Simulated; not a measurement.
# The substitutional impurity Si_Zn in ZnS (F-43m) at charge −1

One charge state (−1) of a substitutional impurity in ZnS (F-43m), run in a cell of 54 host atoms with 1 Zn taken out and 1 Si put in.

Calculated with an electronic-structure code; plane-wave PAW DFT, r2SCAN; relaxation and single points of a defect supercell at fixed charge in a uniform background.

## (1) The starting structure

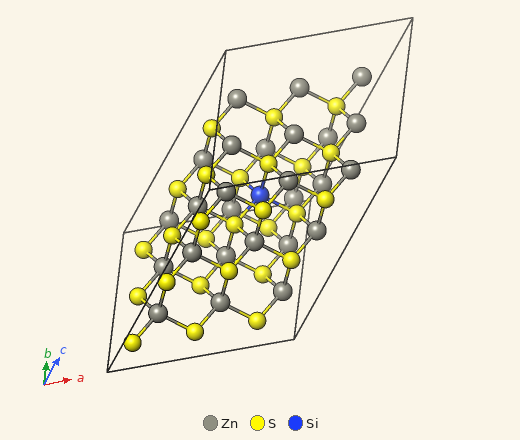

The starting structure, seen from a free direction (zinc grey, sulfur yellow, silicon blue).

The cell holds 54 atoms: 26 Zn, 27 S and 1 Si. Cell: a = 11.435 Å, b = 11.435 Å, c = 11.435 Å, α = 60.0°, β = 60.0°, γ = 60.0°. It derives from ZnS (space group F-43m). Nearest the centre at fractional (0.667, 0.333, 0.667): Si47 at 0.00 Å, S22 at 2.33 Å, S40 at 2.33 Å, S24 at 2.33 Å, S28 at 2.33 Å, Zn11 at 3.81 Å, Zn51 at 3.81 Å, Zn43 at 3.81 Å. The cell carries charge −1.

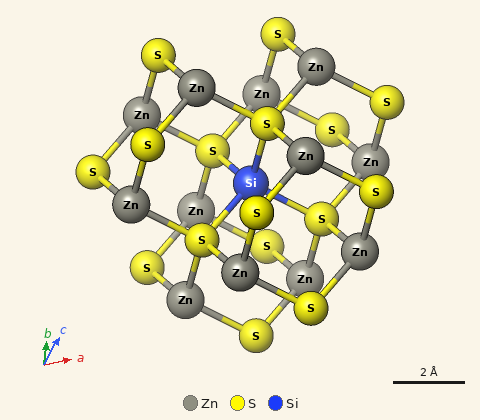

The atoms within 5 Å of the centre.

Structure file:

```xyz
54
Lattice="0.0000 8.0855 8.0855 8.0855 0.0000 8.0855 8.0855 8.0855 0.0000" Properties=species:S:1:pos:R:3 pbc="T T T"
Zn    0.0000    0.0000    0.0000
S     4.0427    4.0427    4.0427
Zn    2.6952    2.6952    0.0000
S     6.7379    6.7379    4.0427
Zn    5.3903    5.3903    0.0000
S     9.4331    9.4331    4.0427
Zn    2.6952    0.0000    2.6952
S     6.7379    4.0427    6.7379
Zn    5.3903    2.6952    2.6952
S     9.4331    6.7379    6.7379
Zn    8.0855    5.3903    2.6952
S    12.1282    9.4331    6.7379
Zn    5.3903    0.0000    5.3903
S     9.4331    4.0427    9.4331
Zn    8.0855    2.6952    5.3903
S    12.1282    6.7379    9.4331
Zn   10.7806    5.3903    5.3903
S    14.8234    9.4331    9.4331
Zn    0.0000    2.6952    2.6952
S     4.0427    6.7379    6.7379
Zn    2.6952    5.3903    2.6952
S     6.7379    9.4331    6.7379
Zn    5.3903    8.0855    2.6952
S     9.4331   12.1282    6.7379
Zn    2.6952    2.6952    5.3903
S     6.7379    6.7379    9.4331
Zn    5.3903    5.3903    5.3903
S     9.4331    9.4331    9.4331
Zn    8.0855    8.0855    5.3903
S    12.1282   12.1282    9.4331
Zn    5.3903    2.6952    8.0855
S     9.4331    6.7379   12.1282
Zn    8.0855    5.3903    8.0855
S    12.1282    9.4331   12.1282
Zn   10.7806    8.0855    8.0855
S    14.8234   12.1282   12.1282
Zn    0.0000    5.3903    5.3903
S     4.0427    9.4331    9.4331
Zn    2.6952    8.0855    5.3903
S     6.7379   12.1282    9.4331
Zn    5.3903   10.7806    5.3903
S     9.4331   14.8234    9.4331
Zn    2.6952    5.3903    8.0855
S     6.7379    9.4331   12.1282
Zn    5.3903    8.0855    8.0855
S     9.4331   12.1282   12.1282
Si    8.0855   10.7806    8.0855
S    12.1282   14.8234   12.1282
Zn    5.3903    5.3903   10.7806
S     9.4331    9.4331   14.8234
Zn    8.0855    8.0855   10.7806
S    12.1282   12.1282   14.8234
Zn   10.7806   10.7806   10.7806
S    14.8234   14.8234   14.8234
```

Known beforehand: the electronic dielectric constant, 6.09, and the static one, 9.21, computed on the host (DFPT, PBEsol, on the r2SCAN cell), and a cell off the functional's own equilibrium shifts the ionic part.

The cell's shortest repeat is 11.4 Å.

Spin is on, and the cell's moment is fixed at 1 μB.

## (2) Relaxation, r2SCAN

Each atom starts 0.05 Å or so off its site in a random direction: a symmetric start keeps its symmetry, and would miss off-centre moves and Jahn–Teller distortions. Forces are taken at one point at (¼, ¼, ¼). The cell holds 1 electron more than the neutral one, with a uniform background that keeps it neutral on the whole. The electron count is odd, so at least one spin is unpaired; this run locks the moment at 1 μB.

Contents of qm1_M1.relax/input.yaml:

```yaml
crystal:
  lattice:
    - [0.0, 2.69516123, 2.69516123]
    - [2.69516123, 0.0, 2.69516123]
    - [2.69516123, 2.69516123, 0.0]
  atoms:
    - { symbol: Zn, position: [0.0, 0.0, 0.0] }
    - { symbol: S, position: [0.75, 0.75, 0.75] }
  supercell: [3, 3, 3]
  defects: [{ substitution: { at: 46, symbol: Si } }]
total_charge: -1
basis:
  ecutwfc: 500
  xc_grid: 2
hamiltonian:
  xc: r2scan
  pseudopotentials: { kind: paw, paw: { folder: soft_1 } }
kpoints:
  mp_grid: { grid: [1, 1, 1], shift: [0.25, 0.25, 0.25] }
magnetization:
  spin_polarized: true
  initial_magnetization: 1
  spin_locking: { lock_magnetization: hard }
scf:
  occupations: { method: fixed }
  max_iter: 80
output:
  forces: true
  charged_corrections: { epsilon: 6.09, static_epsilon: 9.21 }
relax:
  f_tol: 0.02
  max_steps: 80
  random_displacement: { amplitude: 0.05, seed: 5898 }
checkpoint:
  write: "../qm1_M1.relax.run"
  compress: false
  write_wavefunctions: true
  write_every: 100000
```

Run with:

```sh
$ dft run input.yaml --threads 4 --pin off --max-ram 15073MiB --backend cpu --events-out ev --progress --plain --runs-dir out
```

Numbers of over 12 decimals in the logs are rounded to 6 here.

Log:

```text
[... repeated set-up lines and file paths are left out, and long positions are rounded to six places ...]
Warning: This run holds its total moment fixed (magnetization.spin_locking.lock_magnetization: hard) and mixes its density by anderson or broyden (scf.mixing.algorithm, typed or taken by auto). [...]
Engine: dft, x86_64-unknown-linux-gnu
Pseudopotentials: kind: paw
Pseudopotential: Zn, paw, valence charge 12, recommended cutoff 500 eV (meta_gga), soft_1/Zn.paw
Pseudopotential: S, paw, valence charge 6, recommended cutoff 500 eV (meta_gga), soft_1/S.paw
Pseudopotential: Si, paw, valence charge 4, recommended cutoff 500 eV (meta_gga), soft_1/Si.paw
Functional definition: r2SCAN
  parameter k0 = 0.174
  parameter k1 = 0.065
  parameter a1 = 4.9479
  exchange = r2scan_x(k0 = k0, k1 = k1, a1 = a1)
  correlation = r2scan_c
Crystal: 54 atoms, lattice volume = 1057.178 Å³
Basis set: ecut = 500 eV, 26813 PW (Γ), exchange–correlation on 180×180×180 points (8 copies of the dense FFT grid, shifted against one another)
Bands: 294, of which v1, the nominal top of the filled ones, is band 240 counted from 1 (239 counted from 0)
Symmetry: 1 space group operations
k-points: 1
Non-local potential: Zn, projectors of the file, l = 0: 2, l = 1: 2, l = 2: 3, l = 3: 1
Non-local potential: S, projectors of the file, l = 0: 2, l = 1: 2, l = 2: 1
Non-local potential: Si, projectors of the file, l = 0: 2, l = 1: 2, l = 2: 1
PAW form: soft (Blöchl's): semilocal exchange-correlation on the pseudo side does not see the compensation charge
PAW frozen core: Zn, regenerated for the run's functional (the file was generated under x = pbe(κ = 0.804, μ = 0.219515), c = pbe(β = 0.066725))
PAW frozen core: S, regenerated for the run's functional (the file was generated under x = pbe(κ = 0.804, μ = 0.219515), c = pbe(β = 0.066725))
PAW frozen core: Si, regenerated for the run's functional (the file was generated under x = pbe(κ = 0.804, μ = 0.219515), c = pbe(β = 0.066725))
PAW one-centre angular grid: Zn, 590 points (default); XC on 160 Gauss nodes
PAW one-centre angular grid: S, 302 points (default); XC on 160 Gauss nodes
PAW one-centre angular grid: Si, 302 points (default); XC on 160 Gauss nodes
Initial density: superposition of atomic densities (chi_scale 0.1, normalization cell, long waves kept (reshape's long-wave potential 0.18 eV rms))
Starting moments: Σ|m| = 1 μB on 54 of 54 sites
Initial wavefunctions: pseudopotential atomic-orbital guess
Functional: x = r2scan, c = r2scan; τ floored in thin density (d = 2e-4 eV/Å³)
SCF iter   1: F=—  HF=-111601.624615 eV  |F-HF|=—  |Δ(HF+E_count)|=         —  Δρ=2.42e-2 (↑2.21e-2 ↓2.42e-2)  dr2=1.51e1  dr2_τ=1.07e-1  dr2_m=1.94e-2  M=1.000 μB ∫|m|=1.005 μB  β_m=1.20  ethr=3.10e-3  ⟨swp⟩=5.0  Hψ=2146  notcnv=0  defer=100
preconditioner: auto → Resta (q_TF=auto, 2.391 Å⁻¹)  ε∞=5.5  [insulator: Δε(μ)=0.531 eV  Ē_g=11.755 eV  n_scr=258 (ndim 8)  ℏωp=25.0 eV  f_vac=0.000  ε∞_Penn≈5.5]
spin=Collinear: Resta preconditioning applied to the charge; magnetization (m = ρ↑ − ρ↓) channel mixes plain (no charge-response kernel on spin).
SCF iter   2: F=—  HF=-111600.849106 eV  |F-HF|=—  |Δ(HF+E_count)|=   7.76e-1  Δρ=1.43e-2 (↑1.43e-2 ↓1.41e-2)  dr2=6.34e0  dr2_τ=1.03e-2  dr2_m=6.86e-4  M=1.000 μB ∫|m|=1.081 μB  β_m=1.20  ethr=3.10e-3  ⟨swp⟩=3.0  Hψ=992  notcnv=0  defer=100  κ⁻¹=1.0e0(r=1)
SCF iter   3: F=—  HF=-111600.717948 eV  |F-HF|=—  |Δ(HF+E_count)|=   1.31e-1  Δρ=5.39e-3 (↑5.29e-3 ↓5.39e-3)  dr2=1.04e0  dr2_τ=2.75e-3  dr2_m=1.57e-3  M=1.000 μB ∫|m|=1.150 μB  β_m=1.20  ethr=1.32e-3  ⟨swp⟩=4.5  Hψ=977  notcnv=0  defer=104  κ⁻¹=3.8e-2(r=2)
SCF iter   4: F=—  HF=-111600.733781 eV  |F-HF|=—  |Δ(HF+E_count)|=   1.58e-2  Δρ=2.01e-3 (↑1.94e-3 ↓2.01e-3)  dr2=1.55e-1  dr2_τ=6.69e-4  dr2_m=1.30e-3  M=1.000 μB ∫|m|=1.165 μB  β_m=1.20  ethr=2.18e-4  ⟨swp⟩=4.0  Hψ=1132  notcnv=0  defer=103  κ⁻¹=9.6e-3(r=3)
SCF iter   5: F=—  HF=-111600.763281 eV  |F-HF|=—  |Δ(HF+E_count)|=   2.95e-2  Δρ=1.19e-3 (↑1.19e-3 ↓1.10e-3)  dr2=5.06e-2  dr2_τ=1.86e-4  dr2_m=1.75e-4  M=1.000 μB ∫|m|=1.166 μB  β_m=1.20  ethr=3.24e-5  ⟨swp⟩=3.0  Hψ=498  notcnv=0  defer=105  κ⁻¹=3.9e-3(r=4)
SCF iter   6: F=—  HF=-111600.770714 eV  |F-HF|=—  |Δ(HF+E_count)|=   7.43e-3  Δρ=5.28e-4 (↑4.61e-4 ↓5.28e-4)  dr2=7.78e-3  dr2_τ=3.21e-5  dr2_m=4.43e-5  M=1.000 μB ∫|m|=1.173 μB  β_m=1.20  ethr=1.06e-5  ⟨swp⟩=3.5  Hψ=923  notcnv=0  defer=105  κ⁻¹=3.6e-4(r=5)
SCF iter   7: F=—  HF=-111600.771580 eV  |F-HF|=—  |Δ(HF+E_count)|=   8.66e-4  Δρ=3.81e-4 (↑3.81e-4 ↓3.55e-4)  dr2=3.87e-3  dr2_τ=1.45e-5  dr2_m=7.51e-6  M=1.000 μB ∫|m|=1.175 μB  β_m=1.20  ethr=1.62e-6  ⟨swp⟩=1.5  Hψ=802  notcnv=0  defer=105  κ⁻¹=1.2e-4(r=6)
SCF iter   8: F=—  HF=-111600.772302 eV  |F-HF|=—  |Δ(HF+E_count)|=   7.23e-4  Δρ=9.51e-5 (↑9.51e-5 ↓8.20e-5)  dr2=2.42e-4  dr2_τ=1.25e-6  dr2_m=2.64e-6  M=1.000 μB ∫|m|=1.172 μB  β_m=1.20  ethr=8.07e-7  ⟨swp⟩=2.0  Hψ=971  notcnv=0  defer=105  κ⁻¹=6.9e-6(r=7)
SCF iter   9: F=—  HF=-111600.772463 eV  |F-HF|=—  |Δ(HF+E_count)|=   1.61e-4  Δρ=8.20e-5 (↑7.70e-5 ↓8.20e-5)  dr2=1.53e-4  dr2_τ=5.82e-7  dr2_m=2.83e-7  M=1.000 μB ∫|m|=1.171 μB  β_m=1.20  ethr=5.05e-8  ⟨swp⟩=2.0  Hψ=940  notcnv=0  defer=105  κ⁻¹=2.6e-6(r=8)
SCF iter  10: F=—  HF=-111600.772520 eV  |F-HF|=—  |Δ(HF+E_count)|=   5.72e-5  Δρ=1.90e-5 (↑1.86e-5 ↓1.90e-5)  dr2=1.27e-5  dr2_τ=7.41e-8  dr2_m=2.36e-7  M=1.000 μB ∫|m|=1.170 μB  β_m=1.20  ethr=3.19e-8  ⟨swp⟩=2.0  Hψ=913  notcnv=0  defer=105  κ⁻¹=1.1e-6(r=8)
SCF iter  11: F=-111600.772504 eV  HF=-111600.772507 eV  |F-HF|=3.05e-6  |Δ(HF+E_count)|=   1.34e-5  Δρ=1.23e-5 (↑1.23e-5 ↓1.21e-5)  dr2=4.53e-6  dr2_τ=2.96e-8  dr2_m=2.51e-8  M=1.000 μB ∫|m|=1.170 μB  ethr=2.09e-9  ⟨swp⟩=4.0  Hψ=1979  notcnv=0
SCF 1 converged in 11 iterations: F = -111600.772504 eV  dr2 = 4.53e-6
  greatest PAW one-centre occupation: 0.984 electrons in one spin orbital (limit 2), on the Zn atom at site 50 (counted from 0), in its partial waves of l = 2
relax step   1: F+E_penalty+E_count = -111600.77250401 eV  Δ(F+E_penalty+E_count) = +0.000e0 eV  max|allowed force component| = 9.485e-1 eV/Å  Δτ_max = 0.0000 Å  (11 SCF iters, dr2 threshold 1.00e-5 eV, accepted)
[... the SCF cycles and remarks between the steps are left out from here to the last step ...]
relax step   2: F+E_penalty+E_count = -111601.45322421 eV  Δ(F+E_penalty+E_count) = -6.807e-1 eV  max|allowed force component| = 6.172e-1 eV/Å  Δτ_max = 0.1022 Å  (7 SCF iters, dr2 threshold 5.62e-5 eV, accepted)
[...]
SCF iter   5: F=—  HF=-111602.405512 eV  |F-HF|=—  |Δ(HF+E_count)|=   6.82e-4  Δρ=2.25e-5 (↑2.25e-5 ↓2.19e-5)  dr2=2.68e-5  dr2_τ=5.41e-8  dr2_m=1.68e-7  M=1.000 μB ∫|m|=1.142 μB  β_m=1.20  ethr=1.47e-8  ⟨swp⟩=3.5  Hψ=1393  notcnv=0  defer=101  κ⁻¹=6.2e-4(r=4)
SCF iter   6: F=—  HF=-111602.405512 eV  |F-HF|=—  |Δ(HF+E_count)|=   2.19e-7  Δρ=1.21e-5 (↑9.60e-6 ↓1.21e-5)  dr2=4.41e-6  dr2_τ=2.07e-8  dr2_m=3.67e-7  M=1.000 μB ∫|m|=1.142 μB  β_m=1.20  ethr=5.60e-9  ⟨swp⟩=3.0  Hψ=1392  notcnv=0  defer=101  κ⁻¹=4.0e-4(r=5)
SCF iter   7: F=—  HF=-111602.405516 eV  |F-HF|=—  |Δ(HF+E_count)|=   3.89e-6  Δρ=5.47e-6 (↑5.14e-6 ↓5.47e-6)  dr2=1.11e-6  dr2_τ=6.51e-9  dr2_m=4.66e-8  M=1.000 μB ∫|m|=1.142 μB  β_m=1.20  ethr=9.20e-10  ⟨swp⟩=3.5  Hψ=1393  notcnv=0  defer=101  κ⁻¹=7.7e-5(r=6)
SCF iter   8: F=—  HF=-111602.405517 eV  |F-HF|=—  |Δ(HF+E_count)|=   6.53e-7  Δρ=3.30e-6 (↑3.16e-6 ↓3.30e-6)  dr2=4.09e-7  dr2_τ=1.96e-9  dr2_m=1.57e-9  M=1.000 μB ∫|m|=1.142 μB  β_m=1.20  ethr=2.31e-10  ⟨swp⟩=3.0  Hψ=1392  notcnv=0  defer=101  κ⁻¹=1.8e-5(r=7)
SCF iter   9: F=—  HF=-111602.405517 eV  |F-HF|=—  |Δ(HF+E_count)|=   1.85e-7  Δρ=1.10e-6 (↑1.10e-6 ↓1.10e-6)  dr2=4.88e-8  dr2_τ=1.83e-10  dr2_m=1.06e-9  M=1.000 μB ∫|m|=1.142 μB  β_m=1.20  ethr=2.09e-11  ⟨swp⟩=3.0  Hψ=2411  notcnv=0  κ⁻¹=1.2e-6(r=8)
SCF iter  10: F=-111602.405517 eV  HF=-111602.405517 eV  |F-HF|=3.32e-9  |Δ(HF+E_count)|=   3.23e-8  Δρ=6.58e-7 (↑6.37e-7 ↓6.58e-7)  dr2=1.91e-8  dr2_τ=6.34e-11  dr2_m=2.26e-10  M=1.000 μB ∫|m|=1.142 μB  ethr=1.02e-11  ⟨swp⟩=4.0  Hψ=1979  notcnv=0
SCF 11 converged in 10 iterations: F = -111602.405517 eV  dr2 = 1.91e-8
relax step  11: F+E_penalty+E_count = -111602.40551695 eV  Δ(F+E_penalty+E_count) = -2.011e-3 eV  max|allowed force component| = 1.238e-2 eV/Å  Δτ_max = 0.0297 Å  (10 SCF iters, accepted)
NSCF: frozen V_eff on 1 k-points
the band table was solved once a step of the walk had ended and its energy, with any forces and stress, was formed, with the checks that follow a solve (2633 applications of the Hamiltonian). They found nothing against the state; [...]
iter 1 solved again at ethr=3.99e-12 eV; its pass at ethr=3.10e-3 eV (dr2=1.91e-8 eV) is discarded
SCF iter   1: F=—  HF=-111602.405517 eV  |F-HF|=—  |Δ(HF+E_count)|=         —  Δρ=6.58e-7 (↑6.37e-7 ↓6.58e-7)  dr2=1.91e-8  dr2_τ=6.34e-11  dr2_m=2.26e-10  M=1.000 μB ∫|m|=1.142 μB  β_m=1.20  ethr=3.99e-12  ⟨swp⟩=2.0  Hψ=2114  notcnv=0
SCF iter   2: F=-111602.405517 eV  HF=-111602.405517 eV  |F-HF|=3.07e-9  |Δ(HF+E_count)|=   4.35e-9  Δρ=5.00e-7 (↑4.97e-7 ↓5.00e-7)  dr2=1.24e-8  dr2_τ=3.19e-11  dr2_m=1.99e-11  M=1.000 μB ∫|m|=1.142 μB  ethr=3.99e-12  ⟨swp⟩=2.5  Hψ=1076  notcnv=0
SCF 12 converged in 2 iterations: F = -111602.405517 eV  dr2 = 1.24e-8
NSCF: frozen V_eff on 1 k-points
the band table was solved once a step of the walk had ended and its energy, with any forces and stress, was formed, with the checks that follow a solve (1814 applications of the Hamiltonian). They found nothing against the state; [...]
SCF converged after 2 iterations
Stability not checked: this state was not tested for a lower state beside it, because the mixer in use, unlike msr1, does not test its closes by its own steps (another_mixer; see scf.mixing.algorithm and scf.lower_state_search)
Magnetization: 1.0000 μB (240.0000 up, 239.0000 down)
Absolute magnetization: 1.1494 μB (∫|ρ↑−ρ↓|, with the PAW one-centre terms)
Spin contamination: 0.0083 ħ² per cell (⟨S²⟩ above its minimum at these occupations)
Per-site moments (μB) at R_I (Å): [(0.00168459, 0.957771), (0.00114346, 0.956415), (-4.478576523224158e-6, 0.962450), [... 51 left out ...]
Free energy (F): -111602.405517 eV
Harris-Foulkes:  -111602.405517 eV  (|F-HF|=3.07e-9)
Internal energy: -111602.405517 eV  (E = F + TS)
E sigma→0 (E₀):  -111602.405517 eV
Fermi energy:    8.052931 (↑ 8.052931, ↓ 6.758080) eV
--- Per-component energies (eV) ---
  E_band       = -36.148110
  E_kinetic    = 6719.164803
  E_local      = -59865.050137  (includes V_loc(G=0)·N_el)
  E_nonlocal   = 22445.168030
  E_hartree    = 22957.193772
  E_xc         = -4151.526985
  E_vxc        = -3809.462892  (∫ρ·V_xc dr)
  E_paw        = -67006.347510  (= ΣΔE_a)
  E_vpaw       = -11624.804237  (= ΣTr[D̂ρ^β])
  E_aug_tail   = 0.001833  (compensation charges beyond the density's cutoff)
  E_vtau       = 184.446418  (kinetic-family band-sum trace: ∫τ·v_τ [+ j·A + Jᵃ·Aᵃ] dr)
  E_ewald      = -32693.221150
  E_core_change = -7.788173  (= ΣΔE_core)
  E_smearing   = -0.000000  (= −TS)
  E_closure    = -0.000000  (closes the sum)
  E_deformation_potential = -11.931048  (in the stress; not in F)
  Σ components = -111602.405517   (vs F -111602.405517, Δ=0.00e0)
--- Forces (eV/Å), atoms counted from 1 ---
  atom   1  Zn    -0.00110436     0.00106404     0.00003111
  atom   2  S      0.00125797    -0.00021703    -0.00004384
  [... 8 atoms left out ...]
  atom  11  Zn     0.00387645     0.00128264     0.00313484
  [... 10 atoms left out ...]
  atom  22  S      0.00311400     0.00383059     0.00415172
  [... 1 atom left out ...]
  atom  24  S     -0.00391031     0.00202178     0.00173045
  atom  25  Zn    -0.00219070     0.00147414     0.00292279
  [... 2 atoms left out ...]
  atom  28  S      0.00261959     0.00189253     0.00242627
  [... 6 atoms left out ...]
  atom  35  Zn    -0.00206618     0.00223247    -0.00011761
  [... 4 atoms left out ...]
  atom  40  S      0.00226853     0.00129428    -0.00291374
  [... 2 atoms left out ...]
  atom  43  Zn     0.00330537     0.00227248     0.00276439
  [... 3 atoms left out ...]
  atom  47  Si    -0.00920612    -0.00335770    -0.01236432
  [... 5 atoms left out ...]
  atom  53  Zn     0.00254073    -0.00014630     0.00260638
  [... 1 atom left out ...]
  max |Σ_I F_I| component: 1.77e-3 eV/Å
--- Charged-cell corrections in eV (Makov–Payne, q = -1.000 e, ε = 9.210) ---
  F (periodic)     = -111602.405517  (uncorrected; the corrections below are reported, never added to it)
  E_corr1          = +0.221642  (monopole, q²α_M/2εL)
  F Makov-Payne    = -111602.183875  (F + E_corr1; no measured alignment; for a localised charge, not one spread in a band: unchecked)
  no potential alignment in this run, which stands beside a crystal: run the host's input off dft write-host-input, and read the two finished runs by dft place-levels (neither reads a slab, a wire or a sheet, whose cell leaves a vacuum)
--- Band table (eV) ---
  k-point 0 ↑: bands = ["-8.1327", "-7.7434", "-7.5394", "-7.5393", [... 286 left out ...] "12.6672", "12.7672", "12.8598", "12.8607"]
  k-point 0 ↓: bands = ["-8.1185", "-7.7307", "-7.5297", "-7.5296", [... 286 left out ...] "12.6787", "12.8305", "12.8744", "12.8752"]
--- Relaxed structure (11 steps of the walk, 11 accepted, 0 SCFs on fresh bases) ---
  F+E_penalty+E_count = -111602.40551695 eV   max|allowed force component| = 1.238e-2 eV/Å
  atoms:
    - { symbol: Zn, position: [-0.001052, -0.001823, -7.175248012305439e-5] }
    - { symbol: S, position: [0.249482, 0.248794, 0.250224] }
    [... 8 atoms left out ...]
    - { symbol: Zn, position: [-0.003990, 0.334487, 0.668028] }
    [... 10 atoms left out ...]
    - { symbol: S, position: [0.587894, 0.254741, 0.588849] }
    [... 1 atom left out ...]
    - { symbol: S, position: [0.572374, 0.240297, 0.939009] }
    - { symbol: Zn, position: [0.327425, 0.331494, 0.001947] }
    [... 2 atoms left out ...]
    - { symbol: S, position: [0.572007, 0.605963, 0.573016] }
    [... 6 atoms left out ...]
    - { symbol: Zn, position: [0.327174, 0.668574, 0.664877] }
    [... 4 atoms left out ...]
    - { symbol: S, position: [0.938463, 0.240059, 0.573153] }
    [... 2 atoms left out ...]
    - { symbol: Zn, position: [0.667092, 0.334520, -0.003036] }
    [... 3 atoms left out ...]
    - { symbol: Si, position: [0.702483, 0.370603, 0.703065] }
    [... 5 atoms left out ...]
    - { symbol: Zn, position: [0.667750, 0.661336, 0.668681] }
    [... 1 atom left out ...]
```

The job ended after 14 min (4 threads of Intel Xeon Platinum 8259CL at 2.50GHz (Skylake/Cascade Lake), shared host; peak memory 5 GiB; 54 min of CPU time).

(Continued in part 2 of 2.)

[Logs are printed without paths, hosts, clocks, repeated set-up lines and the standing remarks that a program may print on its own settings, such as how far it seeks lower states.]

[Hosts, paths, dates, database ids (printed as entryN), source tags and the programs' standing remarks are cut or masked in the printed files.]

[A defect's name tells the site on which it was built; relaxed atoms can leave that site.]

[For some hosts the program warned that the k-mesh of the response run may be too coarse for force constants and the static dielectric constant; such warnings are not shown here.]
